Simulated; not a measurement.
Geometry relaxation, with input and output: W

The run: geometry relaxation of W (1 atom in the cell). Method and program: DFT LDA, scalar-relativistic, plane waves, PAW, no spin polarisation.

The structure derives from an entry of the Crystallography Open Database.

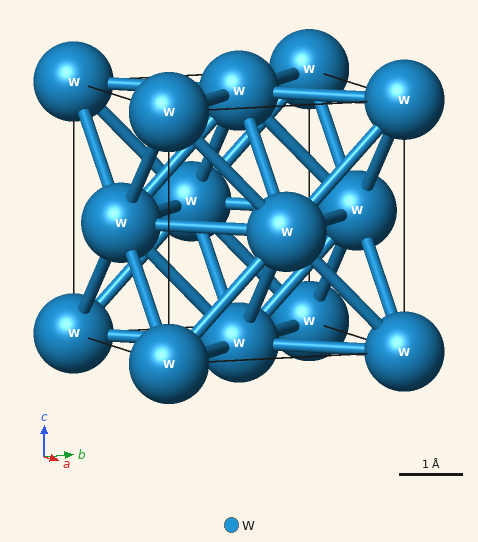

Fig. 1: The starting structure (ball-and-stick view of the cell 4 times as large as that of the calculation, set on its symmetry axes, seen slightly off an axis). Near neighbours in the crystal (not all of them lie inside the picture): W has 12 W at 2.87 Å.

## Input
```yaml
crystal:
  lattice:
    - [0.0, 2.03, 2.03]
    - [2.03, 0.0, 2.03]
    - [2.03, 2.03, 0.0]
  atoms:
    - { symbol: W, position: [0.0, 0.0, 0.0] }
basis:
  ecutwfc: 420
kpoints:
  mp_grid: { grid: [8, 8, 8] }
hamiltonian:
  xc: lda
scf:
  occupations: { method: gaussian, width: 0.1 }
output:
  forces: true
  stress: true
  eigenvalues: true
relax:
  adjacent_minimum: "off"
  f_tol: 0.05
  max_steps: 80
  cell: { stress_tol: 0.5 }
```

Command:
```bash
dft run input.yaml --threads 1 --pin off --max-ram 3072MiB --backend cpu --events-out ev --progress --plain --runs-dir out
```

## What the program printed
```
Engine: dft, x86_64-unknown-linux-gnu
Pseudopotentials: kind: paw
Pseudopotential: W, paw, valence charge 14, recommended cutoff 420 eV (normal), W.paw
Functional definition: SPW92
  exchange = slater_x
  correlation = pw_c
Crystal: 1 atoms, lattice volume = 16.731 Å³
Basis set: ecut = 420 eV, 331 PW (Γ)
Bands: 11, of which v1, the nominal top of the filled ones, is band 7 counted from 1 (6 counted from 0)
Symmetry: 48 space group operations
Space group: Fm-3m (ITA 225), of the structure as read, at distance tolerance 2.6e-5 Å
k-points: 29 of 512
Non-local potential: W, projectors of the file, l = 0: 3, l = 1: 2, l = 2: 2, l = 3: 1
PAW form: soft (Blöchl's): semilocal exchange-correlation on the pseudo side does not see the compensation charge
PAW frozen core: W, regenerated for the run's functional, and the local potential with it (the file was generated under x = pbe(κ = 0.804, μ = 0.2195149727645171), c = pbe(β = 0.06672455060314922))
PAW one-centre angular grid: W, 590 points (default); XC on 64 Gauss nodes
Initial density: superposition of atomic densities (neutral atoms: chi_scale 0, normalization atom), corrected by the library's trained network
Initial wavefunctions: pseudopotential atomic-orbital guess
Functional: x = slater, c = lda
SCF iter   1: F=—  HF=-10129.303797 eV  |F-HF|=—  |Δ(HF+E_count)|=         —  Δρ=6.03e-3  dr2=4.35e-3  ethr=1.77e-3  ⟨swp⟩=5.0  Hψ=1723  notcnv=0
preconditioner: auto → none  [metal: Δε(μ)=0.045 eV  Ē_g=8.324 eV  σ=0.100 eV  W_gap=0.24  n_scr=0 (ndim 8)  ℏωp=22.2 eV  f_vac=0.000  D(μ)=1.88/eV (n_scr^D=26)]
SCF iter   2: F=—  HF=-10129.302221 eV  |F-HF|=—  |Δ(HF+E_count)|=   1.58e-3  Δρ=2.42e-3  dr2=3.60e-4  ethr=3.11e-5  ⟨swp⟩=1.3  Hψ=579  notcnv=0
SCF iter   3: F=—  HF=-10129.302214 eV  |F-HF|=—  |Δ(HF+E_count)|=   6.61e-6  Δρ=6.87e-4  dr2=2.30e-5  ethr=2.57e-6  ⟨swp⟩=1.0  Hψ=318  notcnv=0
SCF iter   4: F=—  HF=-10129.302216 eV  |F-HF|=—  |Δ(HF+E_count)|=   2.48e-6  Δρ=3.47e-5  dr2=4.23e-8  ethr=1.64e-7  ⟨swp⟩=1.0  Hψ=315  notcnv=0
iter 5 did not close the SCF: its close was put off for the readings that it lacked (scf_convergence_deferred on its scf_iter line)
SCF iter   5: F=-10129.302216 eV  HF=-10129.302217 eV  |F-HF|=2.91e-9  |Δ(HF+E_count)|=   5.43e-8  Δρ=4.58e-6  dr2=3.66e-9  ethr=3.02e-10  ⟨swp⟩=2.4  Hψ=518  notcnv=0
SCF iter   6: F=-10129.302217 eV  HF=-10129.302217 eV  |F-HF|=5.46e-12  |Δ(HF+E_count)|=   1.58e-9  Δρ=3.74e-7  dr2=8.96e-12  ethr=2.61e-11  ⟨swp⟩=1.9  Hψ=1035  notcnv=0
SCF 1 converged in 6 iterations: F = -10129.302217 eV  dr2 = 8.96e-12
  greatest PAW one-centre occupation: 1.000 electrons in one spin orbital (limit 2), on the W atom at site 0 (counted from 0), in its partial waves of l = 0
relax step   1: F+E_penalty+E_count = -10129.30221650 eV  Δ(F+E_penalty+E_count) = +0.000e0 eV  max|allowed force component| = 0.000e0 eV/Å  Δτ_max = 0.0000 Å  P = -17.381 GPa  Ω = 16.731 Å³  (6 SCF iters, dr2 threshold 1.00e-7 eV, accepted)
Crystal: 1 atoms, lattice volume = 14.401 Å³
Basis set: ecut = 420 eV, 283 PW (Γ)
Initial density: handed on by an earlier stage of this run
Initial wavefunctions: those handed on with the density
iter 1 solved again at ethr=1.73e-5 eV; its pass at ethr=3.10e-3 eV (dr2=2.43e-3 eV) is discarded
SCF iter   1: F=—  HF=-10129.247039 eV  |F-HF|=—  |Δ(HF+E_count)|=         —  Δρ=5.17e-3  dr2=2.43e-3  ethr=1.73e-5  ⟨swp⟩=1.5  Hψ=2465  notcnv=0
preconditioner: auto → none  [insulator: Δε(μ)=0.224 eV  Ē_g=9.726 eV  σ=0.100 eV  W_gap=0.88  n_scr=0 (ndim 8)  ℏωp=24.0 eV  f_vac=0.000  D(μ)=0.49/eV (n_scr^D=0)  ε∞_Penn≈7.1]
SCF iter   2: F=—  HF=-10129.246580 eV  |F-HF|=—  |Δ(HF+E_count)|=   4.59e-4  Δρ=2.05e-3  dr2=2.35e-4  ethr=1.73e-5  ⟨swp⟩=2.8  Hψ=524  notcnv=0
SCF iter   3: F=—  HF=-10129.246677 eV  |F-HF|=—  |Δ(HF+E_count)|=   9.70e-5  Δρ=4.09e-4  dr2=5.91e-6  ethr=1.68e-6  ⟨swp⟩=2.1  Hψ=430  notcnv=0
SCF iter   4: F=—  HF=-10129.246688 eV  |F-HF|=—  |Δ(HF+E_count)|=   1.08e-5  Δρ=3.87e-5  dr2=5.92e-8  ethr=7.14e-10  ⟨swp⟩=4.3  Hψ=1506  notcnv=0
SCF iter   5: F=-10129.246688 eV  HF=-10129.246688 eV  |F-HF|=1.04e-10  |Δ(HF+E_count)|=   6.96e-8  Δρ=1.66e-6  dr2=1.26e-10  ethr=4.23e-10  ⟨swp⟩=2.4  Hψ=1010  notcnv=0
SCF 2 converged in 5 iterations: F = -10129.246688 eV  dr2 = 1.26e-10
relax step   2: F+E_penalty+E_count = -10129.24668829 eV  Δ(F+E_penalty+E_count) = +5.553e-2 eV  max|allowed force component| = 0.000e0 eV/Å  Δτ_max = 0.0000 Å  P = +31.289 GPa  Ω = 14.401 Å³  energy of the carried Pulay correction = +5.145e-4 eV  (5 SCF iters, dr2 threshold 1.00e-7 eV, rejected (line search))
Crystal: 1 atoms, lattice volume = 15.817 Å³
iter 1 solved again at ethr=1.07e-5 eV; its pass at ethr=3.10e-3 eV (dr2=1.49e-3 eV) is discarded
SCF iter   1: F=—  HF=-10129.361257 eV  |F-HF|=—  |Δ(HF+E_count)|=         —  Δρ=3.58e-3  dr2=1.46e-3  ethr=1.07e-5  ⟨swp⟩=1.4  Hψ=2386  notcnv=0
preconditioner: auto → none  [metal: Δε(μ)=0.051 eV  Ē_g=8.848 eV  σ=0.100 eV  W_gap=0.28  n_scr=0 (ndim 8)  ℏωp=22.9 eV  f_vac=0.000  D(μ)=1.69/eV (n_scr^D=14)]
SCF iter   2: F=—  HF=-10129.360922 eV  |F-HF|=—  |Δ(HF+E_count)|=   3.35e-4  Δρ=1.38e-3  dr2=1.34e-4  ethr=1.04e-5  ⟨swp⟩=2.7  Hψ=500  notcnv=0
SCF iter   3: F=—  HF=-10129.360950 eV  |F-HF|=—  |Δ(HF+E_count)|=   2.80e-5  Δρ=3.08e-4  dr2=4.82e-6  ethr=9.57e-7  ⟨swp⟩=1.7  Hψ=390  notcnv=0
SCF iter   4: F=—  HF=-10129.360953 eV  |F-HF|=—  |Δ(HF+E_count)|=   3.41e-6  Δρ=3.27e-5  dr2=5.01e-8  ethr=3.45e-8  ⟨swp⟩=2.3  Hψ=444  notcnv=0
SCF iter   5: F=—  HF=-10129.360953 eV  |F-HF|=—  |Δ(HF+E_count)|=   4.26e-7  Δρ=1.21e-6  dr2=5.96e-11  ethr=7.14e-12  ⟨swp⟩=3.5  Hψ=1263  notcnv=0
SCF iter   6: F=-10129.360953 eV  HF=-10129.360953 eV  |F-HF|=1.82e-12  |Δ(HF+E_count)|=  2.73e-11  Δρ=5.17e-8  dr2=1.31e-13  ethr=1.00e-12  ⟨swp⟩=2.1  Hψ=963  notcnv=0
SCF 3 converged in 6 iterations: F = -10129.360953 eV  dr2 = 1.31e-13
relax step   3: F+E_penalty+E_count = -10129.36095306 eV  Δ(F+E_penalty+E_count) = -5.874e-2 eV  max|allowed force component| = 0.000e0 eV/Å  Δτ_max = 0.0000 Å  P = -2.512 GPa  Ω = 15.817 Å³  energy of the carried Pulay correction = +1.930e-4 eV  (6 SCF iters, accepted)
Crystal: 1 atoms, lattice volume = 15.673 Å³
iter 1 solved again at ethr=1.93e-7 eV; its pass at ethr=3.10e-3 eV (dr2=2.70e-5 eV) is discarded
SCF iter   1: F=—  HF=-10129.362028 eV  |F-HF|=—  |Δ(HF+E_count)|=         —  Δρ=3.34e-4  dr2=1.29e-5  ethr=1.93e-7  ⟨swp⟩=2.0  Hψ=2162  notcnv=0
preconditioner: auto → none  [metal: Δε(μ)=0.017 eV  Ē_g=8.927 eV  σ=0.100 eV  W_gap=0.09  n_scr=0 (ndim 8)  ℏωp=23.0 eV  f_vac=0.000  D(μ)=1.60/eV (n_scr^D=14)]
SCF iter   2: F=—  HF=-10129.362025 eV  |F-HF|=—  |Δ(HF+E_count)|=   3.54e-6  Δρ=1.20e-4  dr2=8.54e-7  ethr=9.25e-8  ⟨swp⟩=2.8  Hψ=511  notcnv=0
SCF iter   3: F=-10129.362025 eV  HF=-10129.362025 eV  |F-HF|=4.70e-8  |Δ(HF+E_count)|=   2.93e-7  Δρ=3.09e-5  dr2=3.92e-8  ethr=7.14e-10  ⟨swp⟩=5.9  Hψ=1578  notcnv=0
SCF 4 converged in 3 iterations: F = -10129.362025 eV  dr2 = 3.92e-8
relax step   4: F+E_penalty+E_count = -10129.36202504 eV  Δ(F+E_penalty+E_count) = -1.072e-3 eV  max|allowed force component| = 0.000e0 eV/Å  Δτ_max = 0.0000 Å  P = +0.225 GPa  Ω = 15.673 Å³  energy of the carried Pulay correction = +2.245e-4 eV  (3 SCF iters, dr2 threshold 1.00e-7 eV, accepted)
Initial wavefunctions: pseudopotential atomic-orbital guess (no wavefunctions were taken with the density)
iter 1 solved again at ethr=3.56e-8 eV; its pass at ethr=3.10e-3 eV (dr2=4.99e-6 eV) is discarded
SCF iter   1: F=—  HF=-10129.361821 eV  |F-HF|=—  |Δ(HF+E_count)|=         —  Δρ=8.44e-5  dr2=1.61e-7  ethr=3.56e-8  ⟨swp⟩=3.1  Hψ=2631  notcnv=0
preconditioner: auto → none  [metal: Δε(μ)=0.018 eV  Ē_g=8.928 eV  σ=0.100 eV  W_gap=0.10  n_scr=0 (ndim 8)  ℏωp=23.0 eV  f_vac=0.000  D(μ)=1.60/eV (n_scr^D=14)]
SCF iter   2: F=—  HF=-10129.361818 eV  |F-HF|=—  |Δ(HF+E_count)|=   2.51e-6  Δρ=4.07e-5  dr2=3.26e-8  ethr=1.15e-9  ⟨swp⟩=2.4  Hψ=403  notcnv=0
SCF iter   3: F=-10129.361819 eV  HF=-10129.361819 eV  |F-HF|=1.62e-10  |Δ(HF+E_count)|=   2.00e-8  Δρ=3.09e-6  dr2=7.17e-10  ethr=7.14e-12  ⟨swp⟩=4.7  Hψ=1458  notcnv=0
SCF 5 converged in 3 iterations: F = -10129.361819 eV  dr2 = 7.17e-10
relax step   5: F+E_penalty+E_count = -10129.36181850 eV  Δ(F+E_penalty+E_count) = +2.065e-4 eV  max|allowed force component| = 0.000e0 eV/Å  Δτ_max = 0.0000 Å  P = +0.220 GPa  Ω = 15.673 Å³  stress off target by 2.20e-1 GPa  SCF on the basis re-selected at this cell (its energy is not comparable with the rows above)  (3 SCF iters)
```

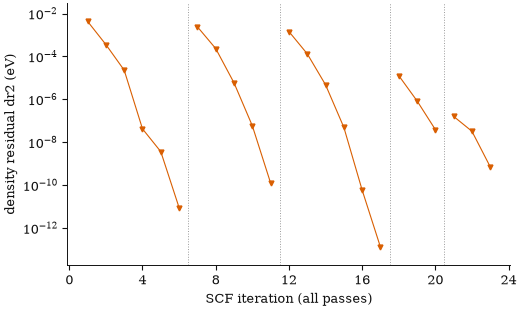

Fig. 2: Convergence of the self-consistent field: density residual dr2 against the SCF iteration. The dotted lines part the SCF passes of the relaxation: geometry steps, rejected trials and re-solves on a re-selected basis. The 5 passes take 3 to 6 iterations each, 23 in all.

```
basis re-selected at this cell: Δ(F+E_penalty+E_count) = +2.065e-4 eV, ΔP = -0.005 GPa vs the last step (what re-selecting the basis moved, of the pressure what is left beyond the Pulay correction that the steps carried, after the strain that the cell walked since its last selection, with what the two solves' SCF thresholds leave and, on support functions, any second-order correction that the steps lacked; it is no measure of the basis error at this ecutwfc). This SCF's stress stands 2.20e-1 GPa from its target on what of the cell is left free (relax.cell.stress_tol is 5.00e-1 GPa) and its largest allowed force component is 0.00e0 eV/Å (relax.f_tol is 5.00e-2 eV/Å): within both
SCF converged after 3 iterations
Free energy (F): -10129.361819 eV
Harris-Foulkes:  -10129.361819 eV  (|F-HF|=1.62e-10)
Internal energy: -10129.353818 eV  (E = F + TS)
E sigma→0 (E₀):  -10129.357818 eV
Entropy (-TS):   -0.008000 eV (-8.000 meV/atom)
Fermi energy:    21.997068 eV
--- Per-component energies (eV) ---
  E_band       = -80.860403
  E_kinetic    = 451.598945
  E_local      = -598.930547  (includes V_loc(G=0)·N_el)
  E_nonlocal   = 6.852486
  E_hartree    = 214.566016
  E_xc         = -265.285542
  E_vxc        = -239.258116  (∫ρ·V_xc dr)
  E_paw        = -8309.758092  (= ΣΔE_a)
  E_vpaw       = -130.254417  (= ΣTr[D̂ρ^β])
  E_aug_tail   = -0.000069  (compensation charges beyond the density's cutoff)
  E_ewald      = -1628.680169
  E_core_change = 0.283153  (= ΣΔE_core)
  E_smearing   = -0.008000  (= −TS)
  E_closure    = -0.000000  (closes the sum)
  Σ components = -10129.361819   (vs F -10129.361819, Δ=0.00e0)
--- Forces (eV/Å), atoms counted from 1 ---
  atom   1  W     -0.00000000    -0.00000000    -0.00000000
  max |Σ_I F_I| component: 2.14e-31 eV/Å
--- Stress (GPa, compression-positive) ---
        0.220475      -0.000000      -0.000000
       -0.000000       0.220475      -0.000000
       -0.000000      -0.000000       0.220475
  P = ⅓ Tr σ = 0.2205 GPa (2.205 kbar)
--- Band table (eV; the first three rows and the last of 29) ---
  k-point 0: bands = ["-51.4336", "-15.0165", "-15.0165", "-15.0165", "12.8974", "21.4200", "21.4200", "21.4200", "24.7246", "24.7246", "35.0374"]
  k-point 1: bands = ["-51.4144", "-15.2273", "-15.0432", "-15.0432", "13.5995", "20.9420", "21.7190", "21.7190", "24.4819", "24.4819", "36.3193"]
  k-point 2: bands = ["-51.3678", "-15.7156", "-15.1069", "-15.1069", "15.2016", "20.4476", "21.8783", "21.8783", "24.8224", "24.8224", "35.3575"]
  k-point 28: bands = ["-51.2574", "-15.8999", "-15.8999", "-15.5235", "18.1344", "19.9916", "19.9916", "23.3733", "28.2127", "32.8347", "33.3699"]
--- Relaxed structure (4 steps of the walk, 3 accepted, 1 SCFs on fresh bases) ---
  F+E_penalty+E_count = -10129.36181850 eV   max|allowed force component| = 0.000e0 eV/Å   (the final SCF, on the basis selected at the relaxed cell)
  cell:  # Å, volume = 15.6727 Å³
    - [1.2738430082238975e-34, 1.986270290936793, 1.986270290936793]
    - [1.986270290936793, -1.942610587541444e-34, 1.986270290936793]
    - [1.986270290936793, 1.986270290936793, 2.133687038775028e-34]
  atoms:
    - { symbol: W, position: [0.0, 0.0, 0.0] }
```

## Trajectory as extended XYZ (Å, eV, eV/Å), 5 frames, from step=1 to step=5
```
1
Lattice="0.0000 2.0300 2.0300 2.0300 0.0000 2.0300 2.0300 2.0300 0.0000" Properties=species:S:1:pos:R:3:forces:R:3 step=1 energy=-10129.30222 pressure_GPa=-17.38
W     0.0000    0.0000    0.0000    0.0000   0.0000   0.0000
1
Lattice="0.0000 1.9310 1.9310 1.9310 0.0000 1.9310 1.9310 1.9310 0.0000" Properties=species:S:1:pos:R:3:forces:R:3 step=2 energy=-10129.24669 pressure_GPa=31.29 accepted=F
W     0.0000    0.0000    0.0000    0.0000   0.0000   0.0000
1
Lattice="0.0000 1.9924 1.9924 1.9924 0.0000 1.9924 1.9924 1.9924 0.0000" Properties=species:S:1:pos:R:3:forces:R:3 step=3 energy=-10129.36095 pressure_GPa=-2.51
W     0.0000    0.0000    0.0000    0.0000   0.0000   0.0000
1
Lattice="0.0000 1.9863 1.9863 1.9863 0.0000 1.9863 1.9863 1.9863 0.0000" Properties=species:S:1:pos:R:3:forces:R:3 step=4 energy=-10129.36203 pressure_GPa=0.23
W     0.0000    0.0000    0.0000    0.0000   0.0000   0.0000
1
Lattice="0.0000 1.9863 1.9863 1.9863 0.0000 1.9863 1.9863 1.9863 0.0000" Properties=species:S:1:pos:R:3:forces:R:3 step=5 energy=-10129.36182 pressure_GPa=0.22
W     0.0000    0.0000    0.0000    0.0000   0.0000   0.0000
```

## Results in brief

```csv
quantity,value
outcome,converged
space group (tolerance 0.01 Å),Fm-3m (225)
electrons treated,14
free energy,−10129.3618 eV
Fermi energy,21.997 eV
gap on the k-point mesh,none (metallic)
pressure,0.22 GPa
final volume,15.67 Å³
largest force (length of the vector) at the end,under 0.001 eV/Å
final cell,"a = 2.809 Å, b = 2.809 Å, c = 2.809 Å, α = 60.00°, β = 60.00°, γ = 60.00°"
hardware,"1 thread of Intel Xeon @ 2.50GHz (Skylake/Cascade Lake), 32 GiB of memory available, shared host"
wall time,3.1 s
peak memory,0.33 GiB
```

Spin–orbit coupling is left out, which matters for W.
